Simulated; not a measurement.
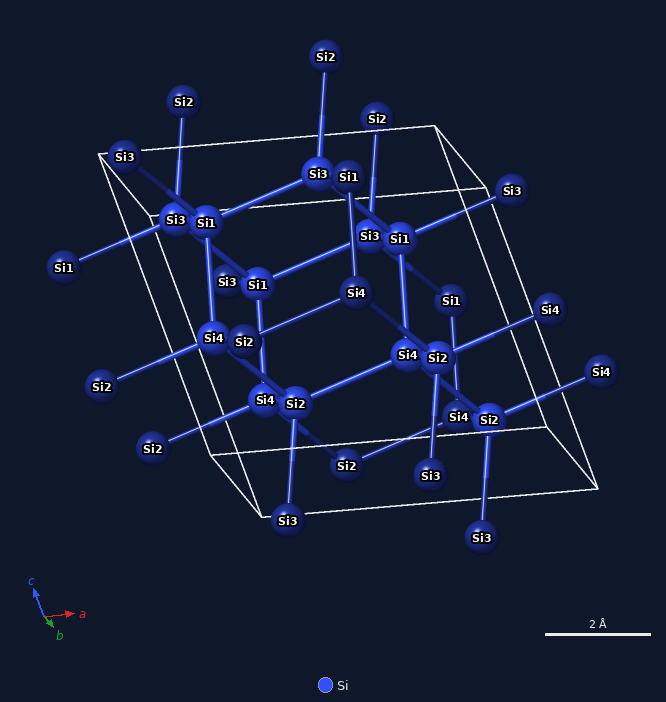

The structure as given in the input (ball-and-stick view of the cell 2 times as large as that of the calculation, set on its symmetry axes, seen at an oblique angle; neighbours outside the cell are drawn fainter; atoms are numbered from 1 in the order of the input). An atom can appear more than once, as a periodic image.

## Single-point calculation of Si

Si (C2/m, 4 atoms in the cell), computed with DFT r2SCAN, scalar-relativistic, plane waves, PAW, no spin polarisation.

The structure derives from an entry of the Crystallography Open Database. It belongs to a series of runs on one base structure; here: mode 4 (117.6 1/cm) frozen in, largest displacement +0.075 A. Figures and captions count atoms from 1; the log counts them from 0 in places.

Input
```yaml
crystal:
  lattice:
    - [0.0, -2.7221053414, -2.7221053414]
    - [-2.7221053414, 0.0, -2.7221053414]
    - [2.7221053414, 2.7221053414, -5.4442106828]
  atoms:
    - { symbol: Si, position: [0.7275037277, 0.7612481475, 0.7499999772] }
    - { symbol: Si, position: [0.2724962723, 0.2387518525, 0.2500000228] }
    - { symbol: Si, position: [0.3525037277, 0.3862481475, 0.8749999772] }
    - { symbol: Si, position: [0.8974962723, 0.8637518525, 0.3750000228] }
basis:
  ecutwfc: 500
kpoints:
  mp_grid: { grid: [12, 12, 8] }
hamiltonian:
  xc: r2scan
scf:
  occupations: { method: gaussian, width: 0.05 }
output:
  forces: true
  stress: true
  eigenvalues: true
  write_density: true
  write_potential: true
  elf: true
  volumetric_format: npy
```

Launched with:
```bash
dft run input.yaml --threads 2 --pin off --max-ram 5120MiB --backend cpu --events-out ev --progress --plain --runs-dir out
```

What the program printed
```
Warning: crystal.symmetry: narrowed to the stabiliser of the k-point mesh — unitary ops 4 → 2; excluded 2 operations that carry a point of the 12×12×8 mesh (shift [0, 0, 0]) off the mesh (the run samples exactly the mesh kpoints.mp_grid names, as under crystal.symmetry.detect: false, and its converged state has the mesh's symmetry, not the crystal's; ε∞, the Born charges and the force constants of a linear response (`dielectric:` by the response, `phonons.method: dfpt`) are averaged over those of the crystal's operations that the state keeps within a tolerance, where `mesh_tensors`, `unaveraged_element` or `gamma_mean_max_change_ev_ang2` stands beside them; a row that `dielectric.field_direction` solves alone is averaged likewise, with nothing beside; a Γ-centred mesh of equal divisions is mapped onto itself by every operation and keeps the whole group, as does a half-shifted one under kpoints.further_shifts: images)
Engine: dft, aarch64-unknown-linux-gnu
Pseudopotentials: kind: paw
Pseudopotential: Si, paw, valence charge 4, recommended cutoff 500 eV (meta_gga), Si.paw
Functional definition: r2SCAN
  parameter k0 = 0.174
  parameter k1 = 0.065
  parameter a1 = 4.9479
  exchange = r2scan_x(k0 = k0, k1 = k1, a1 = a1)
  correlation = r2scan_c
Crystal: 4 atoms, lattice volume = 80.682 Å³
Basis set: ecut = 500 eV, 1973 PW (Γ), exchange–correlation on 120×120×200 points (64 copies of the dense FFT grid, shifted against one another)
Bands: 12, of which v1, the nominal top of the filled ones, is band 8 counted from 1 (7 counted from 0)
Symmetry: 2 space group operations
k-points: 580 of 1152
Non-local potential: Si, projectors of the file, l = 0: 2, l = 1: 2, l = 2: 2
PAW form: soft (Blöchl's): semilocal exchange-correlation on the pseudo side does not see the compensation charge
PAW frozen core: Si, regenerated for the run's functional (the file was generated under x = pbe(κ = 0.804, μ = 0.2195149727645171), c = pbe(β = 0.06672455060314922))
PAW one-centre angular grid: Si, 302 points (default); XC on 160 Gauss nodes
Initial density: superposition of atomic densities (neutral atoms: chi_scale 0, normalization atom), corrected by the library's trained network
Initial wavefunctions: pseudopotential atomic-orbital guess
Functional: x = r2scan, c = r2scan; τ floored in thin density (d = 2e-4 eV/Å³)
SCF iter   1: F=—  HF=-2556.220620 eV  |F-HF|=—  |Δ(HF+E_count)|=         —  Δρ=3.16e-3  dr2=6.19e-3  dr2_τ=2.42e-2  ethr=1.77e-3  ⟨swp⟩=6.5  Hψ=52334  notcnv=0
preconditioner: auto → none  [insulator: Δε(μ)=0.736 eV  Ē_g=8.411 eV  σ=0.050 eV  W_gap=1.00  n_scr=16 (ndim 8)  ℏωp=16.5 eV  f_vac=0.000  D(μ)=0.00/eV (n_scr^D=0)  ε∞_Penn≈4.9]
SCF iter   2: F=—  HF=-2556.250520 eV  |F-HF|=—  |Δ(HF+E_count)|=   2.99e-2  Δρ=1.82e-3  dr2=1.83e-3  dr2_τ=9.08e-6  ethr=3.87e-5  ⟨swp⟩=2.0  Hψ=18560  notcnv=0
SCF iter   3: F=—  HF=-2556.250434 eV  |F-HF|=—  |Δ(HF+E_count)|=   8.55e-5  Δρ=2.20e-4  dr2=3.63e-5  dr2_τ=1.13e-6  ethr=1.14e-5  ⟨swp⟩=2.0  Hψ=11565  notcnv=0
SCF iter   4: F=—  HF=-2556.250450 eV  |F-HF|=—  |Δ(HF+E_count)|=   1.59e-5  Δρ=7.41e-5  dr2=2.00e-5  dr2_τ=6.85e-8  ethr=2.27e-7  ⟨swp⟩=2.5  Hψ=10911  notcnv=0
SCF iter   5: F=—  HF=-2556.250446 eV  |F-HF|=—  |Δ(HF+E_count)|=   4.36e-6  Δρ=3.73e-5  dr2=5.91e-7  dr2_τ=9.57e-9  ethr=1.25e-7  ⟨swp⟩=2.0  Hψ=9502  notcnv=0
SCF iter   6: F=-2556.250447 eV  HF=-2556.250447 eV  |F-HF|=6.13e-8  |Δ(HF+E_count)|=   7.91e-7  Δρ=1.16e-5  dr2=5.36e-8  dr2_τ=9.25e-10  ethr=6.25e-10  ⟨swp⟩=9.6  Hψ=53856  notcnv=0
SCF 1 converged in 6 iterations: F = -2556.250447 eV  dr2 = 5.36e-8
  greatest PAW one-centre occupation: 0.643 electrons in one spin orbital (limit 2), on the Si atom at site 2 (counted from 0), in its partial waves of l = 0
```

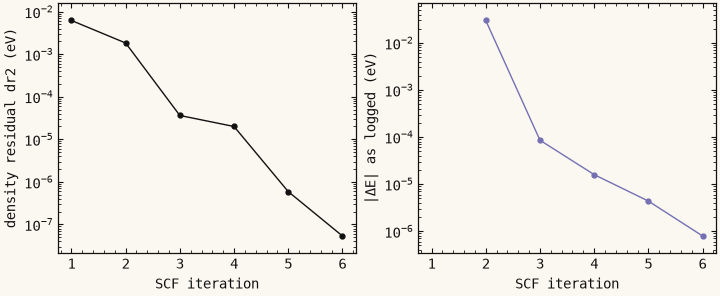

Convergence of the self-consistent field: density residual dr2 and size of the energy change against the SCF iteration. The residual falls at every step.

```
SCF converged after 6 iterations
Free energy (F): -2556.250447 eV
Harris-Foulkes:  -2556.250447 eV  (|F-HF|=6.13e-8)
Internal energy: -2556.250447 eV  (E = F + TS)
E sigma→0 (E₀):  -2556.250447 eV
Fermi energy:    6.479216 eV
--- Per-component energies (eV) ---
  E_band       = 12.891831
  E_kinetic    = 161.524190
  E_local      = -107.229993  (includes V_loc(G=0)·N_el)
  E_nonlocal   = 99.960933
  E_hartree    = 29.864159
  E_xc         = -205.983811
  E_vxc        = -198.919928  (∫ρ·V_xc dr)
  E_paw        = -2078.008209  (= ΣΔE_a)
  E_vpaw       = -9.954432  (= ΣTr[D̂ρ^β])
  E_aug_tail   = 0.000017  (compensation charges beyond the density's cutoff)
  E_vtau       = 7.782752  (kinetic-family band-sum trace: ∫τ·v_τ [+ j·A + Jᵃ·Aᵃ] dr)
  E_ewald      = -456.072002
  E_core_change = -0.305732  (= ΣΔE_core)
  E_smearing   = -0.000000  (= −TS)
  E_closure    = 0.000000  (closes the sum)
  Σ components = -2556.250447   (vs F -2556.250447, Δ=0.00e0)
--- Forces (eV/Å), atoms counted from 1 ---
  atom   1  Si     0.02567386    -0.10622748    -0.02566907
  atom   2  Si    -0.06359012     0.07206729     0.06359516
  atom   3  Si     0.06359012    -0.07206729    -0.06359516
  atom   4  Si    -0.02567386     0.10622748     0.02566907
  max |Σ_I F_I| component: 3.47e-18 eV/Å
--- Stress (GPa, compression-positive) ---
       -0.085951      -0.063155       0.116216
       -0.063156      -0.153817       0.063157
        0.116216       0.063157      -0.085944
  P = ⅓ Tr σ = -0.1086 GPa (-1.086 kbar)
--- Band table (eV; the first three rows and the last of 580) ---
  k-point 0: bands = ["-6.4044", "-3.9742", "-1.1507", "4.8133", "4.8154", "6.0493", "6.0692", "6.0961", "7.9407", "8.8128", "8.8248", "8.8261"]
  k-point 1: bands = ["-6.3508", "-4.1831", "-0.8407", "4.8425", "4.8444", "5.5555", "5.9679", "5.9830", "7.9638", "8.9068", "8.9490", "8.9524"]
  k-point 2: bands = ["-6.1909", "-4.6360", "-0.0862", "4.4522", "4.9292", "4.9307", "5.7646", "5.7738", "8.0443", "8.8260", "9.2453", "9.2606"]
  k-point 579: bands = ["-3.5889", "-3.5286", "-0.6058", "-0.5132", "2.3781", "2.4620", "3.7609", "3.7698", "7.8060", "7.8251", "10.7778", "10.9053"]
```

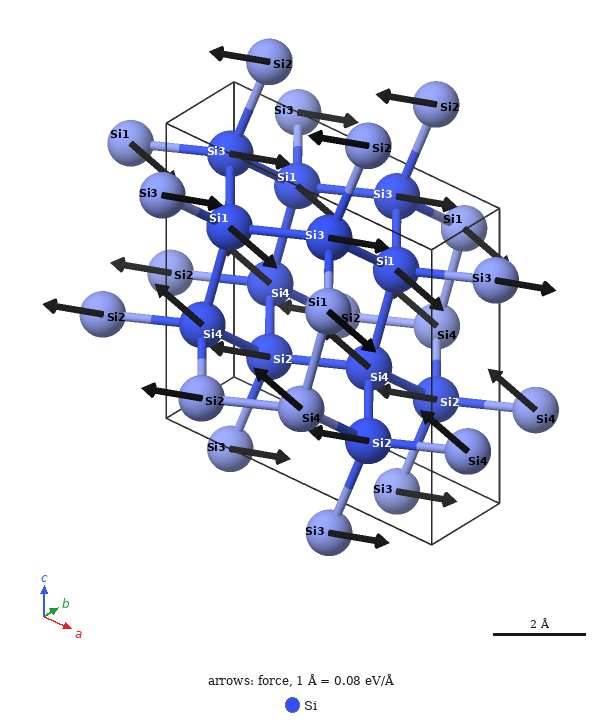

Forces on the atoms as black arrows (ball-and-stick view of the cell 2 times as large as that of the calculation, set on its symmetry axes, seen at an oblique angle; neighbours outside the cell are drawn fainter; atoms are numbered from 1 in the order of the input). The largest act on Si2, Si3 (0.12 eV/Å); Si1, Si4 (0.11 eV/Å). The geometry is not a stationary point of this energy.

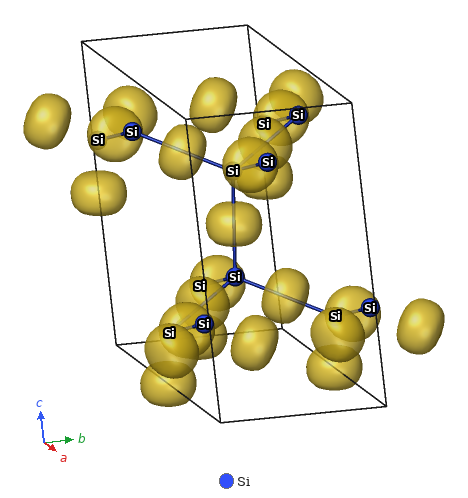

Isosurface of the electron localisation function at 0.85 (yellow), seen slightly off an axis. Core shells and regions of very low density are left out. Sticks mark near contacts. The outline is the cell set on symmetry axes. Values along the shortest contacts: The fields are those of the smooth PAW valence density.

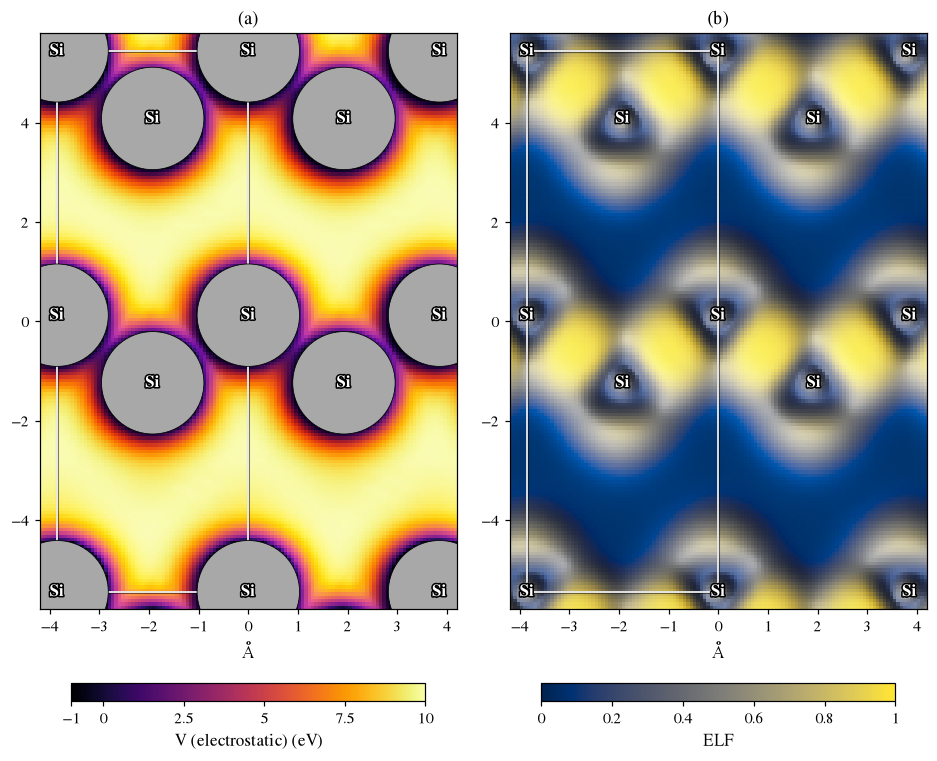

(a) electrostatic potential energy of an electron; (b) electron localisation function on the (101) plane of the conventional cell. Grey discs, where drawn, cover atomic cores. Outside the cores the potential energy rises away from the atoms and is highest about 2.3 Å from the nearest atoms; outside the discs it spans about 10 eV, and its zero is arbitrary.

Results in brief

- outcome: converged
- space group (tolerance 0.01 Å): C2/m (12)
- electrons treated: 16
- free energy: −2556.2504 eV
- Fermi energy: 6.479 eV
- gap on the k-point mesh: 0.77 eV
- pressure: −0.11 GPa
- largest force (length of the vector): 0.115 eV/Å
- hardware: 2 threads of Arm Neoverse V2, 24 GiB of memory available, shared host
- wall time: 37 s (CPU time 74 s)
- peak memory: 1 GiB

The program warns: the k-point mesh lowers the symmetry that the run can use.
